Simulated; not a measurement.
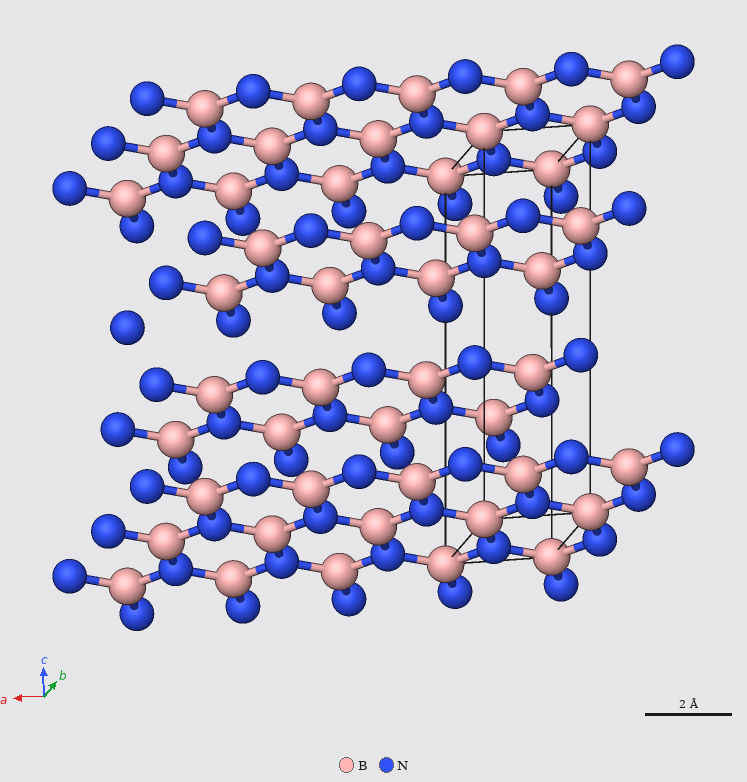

**Figure 1.** The starting structure (ball-and-stick view of the cell 3 times as large as that of the calculation, set on its symmetry axes, repeated 4 × 2 × 1, seen at an oblique angle; bonded neighbours outside the cell are drawn too). Near neighbours in the crystal (not all of them lie inside the picture): B has 3 N at 1.44 Å; N has 3 B at 1.44 Å.

Geometry relaxation, with input and output: BN (part 1 of 2)

The run: geometry relaxation of BN (R3m, 2 atoms in the cell). Method and program: DFT LDA, scalar-relativistic, plane waves, PAW, no spin polarisation.

The structure derives from a Materials Project entry.

What the program printed:
```
basis.fft_grid_basis auto: the FFT boxes are laid along the combinations [[1, -1, 0], [0, 1, 0], [0, -1, 1]] of the cell's own vectors, 2.502, 3.669 and 2.502 Å long. The dense box has 18×25×18 points. Along the cell's own vectors, as sized, it would have 25×25×25, 1.93 times as many. Of the 6 symmetry operations that the crystal satisfies within crystal.symmetry.tolerance (time reversal apart; of a slab, those that keep its plane) the dense box along the cell's own vectors carries 6, and the one as laid loses 4 of those. basis.fft_grid_basis: typed keeps the cell's own vectors: state it where this run's energies or levels are differenced outside the engine with another run's, or held beside a run that keeps those vectors. Those combinations have planes normal to reciprocal vector 3, as the cell's own vectors have. Each planar average written beside output.write_density, output.write_potential has a row for each plane of the box: 18. The volumetric files lie along those combinations, not along the cell's own vectors: a cube or XSF file states them, and fields.json those of NumPy files.
Engine: dft, aarch64-unknown-linux-gnu
Pseudopotentials: kind: paw
Pseudopotential: B, paw, valence charge 3, recommended cutoff 420 eV (normal), B.paw
Pseudopotential: N, paw, valence charge 5, recommended cutoff 420 eV (normal), N.paw
Functional definition: SPW92
  exchange = slater_x
  correlation = pw_c
Crystal: 2 atoms, lattice volume = 18.289 Å³
Basis set: ecut = 420 eV, 359 PW (Γ), FFT grids on a1−a2, a2, −a2+a3
Bands: 8, of which v1, the nominal top of the filled ones, is band 4 counted from 1 (3 counted from 0)
Symmetry: 6 space group operations
Space group: R3m (ITA 160), of the structure as read, at distance tolerance 2.6e-5 Å
k-points: 189 of 1728 (time reversal used)
Non-local potential: B, projectors of the file, l = 0: 2, l = 1: 2, l = 2: 1
Non-local potential: N, projectors of the file, l = 0: 2, l = 1: 2, l = 2: 1
PAW form: soft (Blöchl's): semilocal exchange-correlation on the pseudo side does not see the compensation charge
PAW frozen core: B, regenerated for the run's functional, and the local potential with it (the file was generated under x = pbe(κ = 0.804, μ = 0.2195149727645171), c = pbe(β = 0.06672455060314922))
PAW frozen core: N, regenerated for the run's functional, and the local potential with it (the file was generated under x = pbe(κ = 0.804, μ = 0.2195149727645171), c = pbe(β = 0.06672455060314922))
PAW one-centre angular grid: B, 110 points (default); XC on 64 Gauss nodes
PAW one-centre angular grid: N, 110 points (default); XC on 64 Gauss nodes
Initial density: superposition of atomic densities (neutral atoms: chi_scale 0, normalization atom), corrected by the library's trained network
Initial wavefunctions: pseudopotential atomic-orbital guess
Functional: x = slater, c = lda
SCF iter   1: F=—  HF=-526.345124 eV  |F-HF|=—  |Δ(HF+E_count)|=         —  Δρ=8.97e-3  dr2=1.33e-2  ethr=1.77e-3  ⟨swp⟩=4.8  Hψ=10180  notcnv=0
preconditioner: auto → none  [insulator: Δε(μ)=3.999 eV  Ē_g=18.277 eV  σ=0.020 eV  W_gap=1.00  n_scr=2 (ndim 8)  ℏωp=24.6 eV  f_vac=0.007  D(μ)=0.00/eV (n_scr^D=0)  ε∞_Penn≈2.8]
SCF iter   2: F=—  HF=-526.342191 eV  |F-HF|=—  |Δ(HF+E_count)|=   2.93e-3  Δρ=4.29e-3  dr2=1.57e-3  ethr=1.67e-4  ⟨swp⟩=2.3  Hψ=3931  notcnv=0
SCF iter   3: F=—  HF=-526.341742 eV  |F-HF|=—  |Δ(HF+E_count)|=   4.49e-4  Δρ=1.62e-3  dr2=1.98e-4  ethr=1.96e-5  ⟨swp⟩=2.1  Hψ=2820  notcnv=0
SCF iter   4: F=—  HF=-526.341698 eV  |F-HF|=—  |Δ(HF+E_count)|=   4.44e-5  Δρ=2.40e-4  dr2=5.13e-6  ethr=2.47e-6  ⟨swp⟩=1.0  Hψ=1512  notcnv=0
SCF iter   5: F=—  HF=-526.341698 eV  |F-HF|=—  |Δ(HF+E_count)|=   1.03e-7  Δρ=2.96e-5  dr2=7.27e-8  ethr=6.42e-8  ⟨swp⟩=2.2  Hψ=2247  notcnv=0
SCF iter   6: F=-526.341698 eV  HF=-526.341698 eV  |F-HF|=4.47e-9  |Δ(HF+E_count)|=   8.60e-9  Δρ=1.06e-5  dr2=7.38e-9  ethr=9.09e-10  ⟨swp⟩=5.0  Hψ=7292  notcnv=0
SCF 1 converged in 6 iterations: F = -526.341698 eV  dr2 = 7.38e-9
  greatest PAW one-centre occupation: 0.791 electrons in one spin orbital (limit 2), on the N atom at site 1 (counted from 0), in its partial waves of l = 0
relax step   1: F+E_penalty+E_count = -526.34169813 eV  Δ(F+E_penalty+E_count) = +0.000e0 eV  max|allowed force component| = 2.356e-3 eV/Å  Δτ_max = 0.0000 Å  P = -4.250 GPa  Ω = 18.289 Å³  (6 SCF iters, dr2 threshold 1.00e-7 eV, accepted)
Crystal: 2 atoms, lattice volume = 17.879 Å³
Basis set: ecut = 420 eV, 335 PW (Γ), FFT grids on a1−a2, a2, −a2+a3
Initial density: handed on by an earlier stage of this run
Initial wavefunctions: those handed on with the density
iter 1 solved again at ethr=4.65e-5 eV; its pass at ethr=3.10e-3 eV (dr2=3.72e-3 eV) is discarded
SCF iter   1: F=—  HF=-526.349660 eV  |F-HF|=—  |Δ(HF+E_count)|=         —  Δρ=4.01e-3  dr2=3.81e-3  ethr=4.65e-5  ⟨swp⟩=1.0  Hψ=13648  notcnv=0
preconditioner: auto → none  [insulator: Δε(μ)=4.133 eV  Ē_g=18.525 eV  σ=0.020 eV  W_gap=1.00  n_scr=2 (ndim 8)  ℏωp=24.8 eV  f_vac=0.000  D(μ)=0.00/eV (n_scr^D=0)  ε∞_Penn≈2.8]
SCF iter   2: F=—  HF=-526.348324 eV  |F-HF|=—  |Δ(HF+E_count)|=   1.34e-3  Δρ=1.84e-3  dr2=4.13e-4  ethr=4.65e-5  ⟨swp⟩=2.9  Hψ=3005  notcnv=0
SCF iter   3: F=—  HF=-526.348198 eV  |F-HF|=—  |Δ(HF+E_count)|=   1.26e-4  Δρ=4.96e-4  dr2=4.77e-5  ethr=5.16e-6  ⟨swp⟩=2.5  Hψ=2416  notcnv=0
SCF iter   4: F=—  HF=-526.348187 eV  |F-HF|=—  |Δ(HF+E_count)|=   1.05e-5  Δρ=1.33e-4  dr2=1.21e-6  ethr=5.97e-7  ⟨swp⟩=2.5  Hψ=2257  notcnv=0
SCF iter   5: F=-526.348188 eV  HF=-526.348188 eV  |F-HF|=8.41e-9  |Δ(HF+E_count)|=   2.45e-7  Δρ=1.06e-5  dr2=1.26e-8  ethr=2.50e-9  ⟨swp⟩=8.9  Hψ=10298  notcnv=0
SCF 2 converged in 5 iterations: F = -526.348188 eV  dr2 = 1.26e-8
  greatest PAW one-centre occupation: 0.792 electrons in one spin orbital (limit 2), on the N atom at site 1 (counted from 0), in its partial waves of l = 0
relax step   2: F+E_penalty+E_count = -526.34818761 eV  Δ(F+E_penalty+E_count) = -6.489e-3 eV  max|allowed force component| = 4.251e-3 eV/Å  Δτ_max = 0.0000 Å  P = -1.560 GPa  Ω = 17.879 Å³  energy of the carried Pulay correction = +2.072e-3 eV  (5 SCF iters, dr2 threshold 2.00e-7 eV, accepted)
Crystal: 2 atoms, lattice volume = 17.572 Å³
iter 1 solved again at ethr=2.40e-5 eV; its pass at ethr=3.10e-3 eV (dr2=1.92e-3 eV) is discarded
SCF iter   1: F=—  HF=-526.351295 eV  |F-HF|=—  |Δ(HF+E_count)|=         —  Δρ=2.84e-3  dr2=1.92e-3  ethr=2.40e-5  ⟨swp⟩=1.6  Hψ=13714  notcnv=0
preconditioner: auto → none  [insulator: Δε(μ)=4.110 eV  Ē_g=18.616 eV  σ=0.020 eV  W_gap=1.00  n_scr=2 (ndim 8)  ℏωp=25.1 eV  f_vac=0.000  D(μ)=0.00/eV (n_scr^D=0)  ε∞_Penn≈2.8]
SCF iter   2: F=—  HF=-526.350639 eV  |F-HF|=—  |Δ(HF+E_count)|=   6.56e-4  Δρ=1.32e-3  dr2=2.10e-4  ethr=2.40e-5  ⟨swp⟩=2.7  Hψ=2936  notcnv=0
SCF iter   3: F=—  HF=-526.350579 eV  |F-HF|=—  |Δ(HF+E_count)|=   6.00e-5  Δρ=3.73e-4  dr2=2.59e-5  ethr=2.63e-6  ⟨swp⟩=2.5  Hψ=2270  notcnv=0
SCF iter   4: F=—  HF=-526.350575 eV  |F-HF|=—  |Δ(HF+E_count)|=   3.86e-6  Δρ=1.04e-4  dr2=7.31e-7  ethr=3.24e-7  ⟨swp⟩=2.3  Hψ=2213  notcnv=0
SCF iter   5: F=-526.350575 eV  HF=-526.350575 eV  |F-HF|=4.14e-9  |Δ(HF+E_count)|=   1.69e-7  Δρ=7.82e-6  dr2=6.50e-9  ethr=2.50e-9  ⟨swp⟩=8.5  Hψ=9918  notcnv=0
SCF 3 converged in 5 iterations: F = -526.350575 eV  dr2 = 6.50e-9
  greatest PAW one-centre occupation: 0.793 electrons in one spin orbital (limit 2), on the N atom at site 1 (counted from 0), in its partial waves of l = 0
relax step   3: F+E_penalty+E_count = -526.35057543 eV  Δ(F+E_penalty+E_count) = -2.388e-3 eV  max|allowed force component| = 1.204e-3 eV/Å  Δτ_max = 0.0004 Å  P = +0.094 GPa  Ω = 17.572 Å³  energy of the carried Pulay correction = +3.668e-3 eV  (5 SCF iters, dr2 threshold 2.00e-7 eV, accepted)
Crystal: 2 atoms, lattice volume = 17.568 Å³
iter 1 solved again at ethr=2.85e-9 eV; its pass at ethr=3.10e-3 eV (dr2=2.28e-7 eV) is discarded
SCF iter   1: F=—  HF=-526.350605 eV  |F-HF|=—  |Δ(HF+E_count)|=         —  Δρ=6.07e-5  dr2=2.75e-7  ethr=2.85e-9  ⟨swp⟩=2.2  Hψ=13436  notcnv=0
preconditioner: auto → none  [insulator: Δε(μ)=4.082 eV  Ē_g=18.588 eV  σ=0.020 eV  W_gap=1.00  n_scr=2 (ndim 8)  ℏωp=25.1 eV  f_vac=0.000  D(μ)=0.00/eV (n_scr^D=0)  ε∞_Penn≈2.8]
SCF iter   2: F=-526.350605 eV  HF=-526.350605 eV  |F-HF|=4.23e-10  |Δ(HF+E_count)|=   1.56e-8  Δρ=2.60e-5  dr2=5.47e-8  ethr=7.28e-10  ⟨swp⟩=5.5  Hψ=7847  notcnv=0
SCF 4 converged in 2 iterations: F = -526.350605 eV  dr2 = 5.47e-8
relax step   4: F+E_penalty+E_count = -526.35060460 eV  Δ(F+E_penalty+E_count) = -2.917e-5 eV  max|allowed force component| = 7.796e-4 eV/Å  Δτ_max = 0.0001 Å  P = +0.017 GPa  Ω = 17.568 Å³  energy of the carried Pulay correction = +3.695e-3 eV  (2 SCF iters, dr2 threshold 5.83e-8 eV, accepted)
Initial wavefunctions: pseudopotential atomic-orbital guess (no wavefunctions were taken with the density)
iter 1 solved again at ethr=8.37e-8 eV; its pass at ethr=3.10e-3 eV (dr2=6.69e-6 eV) is discarded
SCF iter   1: F=—  HF=-526.347722 eV  |F-HF|=—  |Δ(HF+E_count)|=         —  Δρ=2.86e-4  dr2=1.96e-6  ethr=8.37e-8  ⟨swp⟩=2.9  Hψ=14337  notcnv=0
SCF iter   2: F=—  HF=-526.347723 eV  |F-HF|=—  |Δ(HF+E_count)|=   8.27e-7  Δρ=1.37e-4  dr2=4.92e-7  ethr=2.44e-8  ⟨swp⟩=2.5  Hψ=2330  notcnv=0
SCF iter   3: F=—  HF=-526.347723 eV  |F-HF|=—  |Δ(HF+E_count)|=   7.86e-7  Δρ=4.47e-5  dr2=1.61e-7  ethr=6.15e-9  ⟨swp⟩=2.6  Hψ=2346  notcnv=0
SCF iter   4: F=—  HF=-526.347723 eV  |F-HF|=—  |Δ(HF+E_count)|=   2.44e-8  Δρ=4.52e-6  dr2=8.42e-10  ethr=2.01e-9  ⟨swp⟩=2.5  Hψ=2309  notcnv=0
SCF iter   5: F=-526.347723 eV  HF=-526.347723 eV  |F-HF|=7.96e-13  |Δ(HF+E_count)|=  4.56e-10  Δρ=3.78e-7  dr2=7.80e-12  ethr=1.00e-12  ⟨swp⟩=4.2  Hψ=6565  notcnv=0
SCF 5 converged in 5 iterations: F = -526.347723 eV  dr2 = 7.80e-12
relax step   5: F+E_penalty+E_count = -526.34772339 eV  Δ(F+E_penalty+E_count) = +2.881e-3 eV  max|allowed force component| = 7.223e-4 eV/Å  Δτ_max = 0.0000 Å  P = -0.245 GPa  Ω = 17.568 Å³  stress off target by 4.09e-1 GPa  SCF on the basis re-selected at this cell (its energy is not comparable with the rows above)  (5 SCF iters)
basis re-selected at this cell: Δ(F+E_penalty+E_count) = +2.881e-3 eV, ΔP = -0.262 GPa vs the last step (what re-selecting the basis moved, of the pressure what is left beyond the Pulay correction that the steps carried, after the strain that the cell walked since its last selection, with what the two solves' SCF thresholds leave and, on support functions, any second-order correction that the steps lacked; it is no measure of the basis error at this ecutwfc). The dense FFT grid was sized anew with the basis: this SCF ran on 18×24×18 points, the steps before it on 18×25×18, so part of this shift can come from that change (see relax.cell in the input reference). This SCF's stress stands 4.09e-1 GPa from its target on what of the cell is left free (relax.cell.stress_tol is 5.00e-2 GPa) and its largest allowed force component is 7.22e-4 eV/Å (relax.f_tol is 5.00e-3 eV/Å): not within both, so this SCF does not close the relaxation
Crystal: 2 atoms, lattice volume = 17.378 Å³
Basis set: ecut = 420 eV, 323 PW (Γ), FFT grids on a1−a2, a2, −a2+a3
iter 1 solved again at ethr=7.03e-6 eV; its pass at ethr=3.10e-3 eV (dr2=5.62e-4 eV) is discarded
SCF iter   1: F=—  HF=-526.349136 eV  |F-HF|=—  |Δ(HF+E_count)|=         —  Δρ=1.45e-3  dr2=4.94e-4  ethr=7.03e-6  ⟨swp⟩=2.0  Hψ=13701  notcnv=0
preconditioner: auto → none  [insulator: Δε(μ)=4.066 eV  Ē_g=18.643 eV  σ=0.020 eV  W_gap=1.00  n_scr=2 (ndim 8)  ℏωp=25.2 eV  f_vac=0.000  D(μ)=0.00/eV (n_scr^D=0)  ε∞_Penn≈2.8]
SCF iter   2: F=—  HF=-526.348990 eV  |F-HF|=—  |Δ(HF+E_count)|=   1.46e-4  Δρ=7.32e-4  dr2=6.07e-5  ethr=6.18e-6  ⟨swp⟩=2.4  Hψ=2419  notcnv=0
SCF iter   3: F=—  HF=-526.348979 eV  |F-HF|=—  |Δ(HF+E_count)|=   1.13e-5  Δρ=2.41e-4  dr2=8.85e-6  ethr=7.59e-7  ⟨swp⟩=2.4  Hψ=2189  notcnv=0
SCF iter   4: F=—  HF=-526.348978 eV  |F-HF|=—  |Δ(HF+E_count)|=   5.32e-7  Δρ=6.11e-5  dr2=2.55e-7  ethr=1.11e-7  ⟨swp⟩=2.0  Hψ=2085  notcnv=0
SCF iter   5: F=-526.348978 eV  HF=-526.348978 eV  |F-HF|=1.46e-9  |Δ(HF+E_count)|=   6.96e-8  Δρ=4.92e-6  dr2=2.48e-9  ethr=2.50e-9  ⟨swp⟩=8.0  Hψ=9577  notcnv=0
SCF 6 converged in 5 iterations: F = -526.348978 eV  dr2 = 2.48e-9
relax step   6: F+E_penalty+E_count = -526.34897841 eV  Δ(F+E_penalty+E_count) = -1.255e-3 eV  max|allowed force component| = 3.278e-4 eV/Å  Δτ_max = 0.0003 Å  P = -0.036 GPa  Ω = 17.378 Å³  energy of the carried Pulay correction = +9.975e-4 eV  (5 SCF iters, dr2 threshold 2.00e-7 eV, accepted)
iter 1 solved again at ethr=5.57e-8 eV; its pass at ethr=3.10e-3 eV (dr2=4.46e-6 eV) is discarded
SCF iter   1: F=—  HF=-526.348036 eV  |F-HF|=—  |Δ(HF+E_count)|=         —  Δρ=9.72e-5  dr2=2.33e-7  ethr=5.57e-8  ⟨swp⟩=3.3  Hψ=14574  notcnv=0
preconditioner: auto → none  [insulator: Δε(μ)=4.052 eV  Ē_g=18.631 eV  σ=0.020 eV  W_gap=1.00  n_scr=2 (ndim 8)  ℏωp=25.2 eV  f_vac=0.000  D(μ)=0.00/eV (n_scr^D=0)  ε∞_Penn≈2.8]
SCF iter   2: F=—  HF=-526.348035 eV  |F-HF|=—  |Δ(HF+E_count)|=   2.04e-7  Δρ=4.69e-5  dr2=5.79e-8  ethr=2.92e-9  ⟨swp⟩=2.6  Hψ=2325  notcnv=0
SCF iter   3: F=—  HF=-526.348035 eV  |F-HF|=—  |Δ(HF+E_count)|=   4.98e-8  Δρ=1.79e-5  dr2=1.04e-8  ethr=7.24e-10  ⟨swp⟩=2.2  Hψ=2166  notcnv=0
SCF iter   4: F=—  HF=-526.348035 eV  |F-HF|=—  |Δ(HF+E_count)|=   6.50e-9  Δρ=1.25e-6  dr2=6.29e-11  ethr=1.29e-10  ⟨swp⟩=2.7  Hψ=2375  notcnv=0
SCF iter   5: F=-526.348035 eV  HF=-526.348035 eV  |F-HF|=1.14e-13  |Δ(HF+E_count)|=  3.68e-11  Δρ=8.77e-8  dr2=3.66e-13  ethr=1.00e-12  ⟨swp⟩=5.0  Hψ=5236  notcnv=0
SCF 7 converged in 5 iterations: F = -526.348035 eV  dr2 = 3.66e-13
relax step   7: F+E_penalty+E_count = -526.34803544 eV  Δ(F+E_penalty+E_count) = +9.430e-4 eV  max|allowed force component| = 4.107e-4 eV/Å  Δτ_max = 0.0000 Å  P = -0.082 GPa  Ω = 17.378 Å³  stress off target by 1.42e-1 GPa  SCF on the basis re-selected at this cell (its energy is not comparable with the rows above)  (5 SCF iters)
basis re-selected at this cell: Δ(F+E_penalty+E_count) = +9.430e-4 eV, ΔP = -0.046 GPa vs the last step (what re-selecting the basis moved, of the pressure what is left beyond the Pulay correction that the steps carried, after the strain that the cell walked since its last selection, with what the two solves' SCF thresholds leave and, on support functions, any second-order correction that the steps lacked; it is no measure of the basis error at this ecutwfc). This SCF's stress stands 1.42e-1 GPa from its target on what of the cell is left free (relax.cell.stress_tol is 5.00e-2 GPa) and its largest allowed force component is 4.11e-4 eV/Å (relax.f_tol is 5.00e-3 eV/Å): not within both, so this SCF does not close the relaxation
Crystal: 2 atoms, lattice volume = 17.308 Å³
Basis set: ecut = 420 eV, 311 PW (Γ), FFT grids on a1−a2, a2, −a2+a3
iter 1 solved again at ethr=1.01e-6 eV; its pass at ethr=3.10e-3 eV (dr2=8.06e-5 eV) is discarded
SCF iter   1: F=—  HF=-526.348459 eV  |F-HF|=—  |Δ(HF+E_count)|=         —  Δρ=5.43e-4  dr2=6.91e-5  ethr=1.01e-6  ⟨swp⟩=2.0  Hψ=13572  notcnv=0
preconditioner: auto → none  [insulator: Δε(μ)=4.044 eV  Ē_g=18.651 eV  σ=0.020 eV  W_gap=1.00  n_scr=2 (ndim 8)  ℏωp=25.2 eV  f_vac=0.000  D(μ)=0.00/eV (n_scr^D=0)  ε∞_Penn≈2.8]
SCF iter   2: F=—  HF=-526.348438 eV  |F-HF|=—  |Δ(HF+E_count)|=   2.04e-5  Δρ=2.74e-4  dr2=8.47e-6  ethr=8.64e-7  ⟨swp⟩=2.4  Hψ=2192  notcnv=0
SCF iter   3: F=—  HF=-526.348437 eV  |F-HF|=—  |Δ(HF+E_count)|=   1.40e-6  Δρ=9.00e-5  dr2=1.24e-6  ethr=1.06e-7  ⟨swp⟩=2.4  Hψ=2188  notcnv=0
SCF iter   4: F=-526.348437 eV  HF=-526.348437 eV  |F-HF|=7.43e-9  |Δ(HF+E_count)|=   7.76e-8  Δρ=2.27e-5  dr2=3.51e-8  ethr=6.32e-10  ⟨swp⟩=6.3  Hψ=8599  notcnv=0
SCF 8 converged in 4 iterations: F = -526.348437 eV  dr2 = 3.51e-8
relax step   8: F+E_penalty+E_count = -526.34843697 eV  Δ(F+E_penalty+E_count) = -4.015e-4 eV  max|allowed force component| = 4.069e-4 eV/Å  Δτ_max = 0.0001 Å  P = -0.001 GPa  Ω = 17.308 Å³  energy of the carried Pulay correction = +3.720e-4 eV  (4 SCF iters, dr2 threshold 5.05e-8 eV, accepted)
iter 1 solved again at ethr=5.38e-8 eV; its pass at ethr=3.10e-3 eV (dr2=4.30e-6 eV) is discarded
SCF iter   1: F=—  HF=-526.348085 eV  |F-HF|=—  |Δ(HF+E_count)|=         —  Δρ=4.28e-5  dr2=7.14e-8  ethr=5.38e-8  ⟨swp⟩=3.3  Hψ=14582  notcnv=0
preconditioner: auto → none  [insulator: Δε(μ)=4.039 eV  Ē_g=18.647 eV  σ=0.020 eV  W_gap=1.00  n_scr=2 (ndim 8)  ℏωp=25.2 eV  f_vac=0.000  D(μ)=0.00/eV (n_scr^D=0)  ε∞_Penn≈2.8]
SCF iter   2: F=—  HF=-526.348084 eV  |F-HF|=—  |Δ(HF+E_count)|=   4.98e-7  Δρ=1.98e-5  dr2=1.60e-8  ethr=8.92e-10  ⟨swp⟩=2.1  Hψ=2212  notcnv=0
SCF iter   3: F=—  HF=-526.348084 eV  |F-HF|=—  |Δ(HF+E_count)|=   1.04e-8  Δρ=6.93e-6  dr2=5.08e-9  ethr=2.00e-10  ⟨swp⟩=2.5  Hψ=2329  notcnv=0
SCF iter   4: F=—  HF=-526.348084 eV  |F-HF|=—  |Δ(HF+E_count)|=   1.19e-9  Δρ=8.84e-7  dr2=3.95e-11  ethr=6.35e-11  ⟨swp⟩=2.7  Hψ=2366  notcnv=0
SCF iter   5: F=-526.348084 eV  HF=-526.348084 eV  |F-HF|=3.41e-13  |Δ(HF+E_count)|=  2.82e-11  Δρ=1.01e-7  dr2=4.10e-13  ethr=1.00e-12  ⟨swp⟩=5.1  Hψ=5238  notcnv=0
SCF 9 converged in 5 iterations: F = -526.348084 eV  dr2 = 4.10e-13
relax step   9: F+E_penalty+E_count = -526.34808406 eV  Δ(F+E_penalty+E_count) = +3.529e-4 eV  max|allowed force component| = 3.838e-4 eV/Å  Δτ_max = 0.0000 Å  P = -0.012 GPa  Ω = 17.308 Å³  stress off target by 3.11e-2 GPa  SCF on the basis re-selected at this cell (its energy is not comparable with the rows above)  (5 SCF iters)
```

Timing: the LDA cell relaxation behind this (2 atoms in its input) needed 40 s of wall time on one thread of Arm Neoverse V1, with a peak memory of 0.32 GiB. Launch command: `dft run input.yaml --threads 1 --pin off --max-ram 2560MiB --backend cpu --events-out ev --progress --plain --runs-dir out`. The host was shared, and the program was a development build.
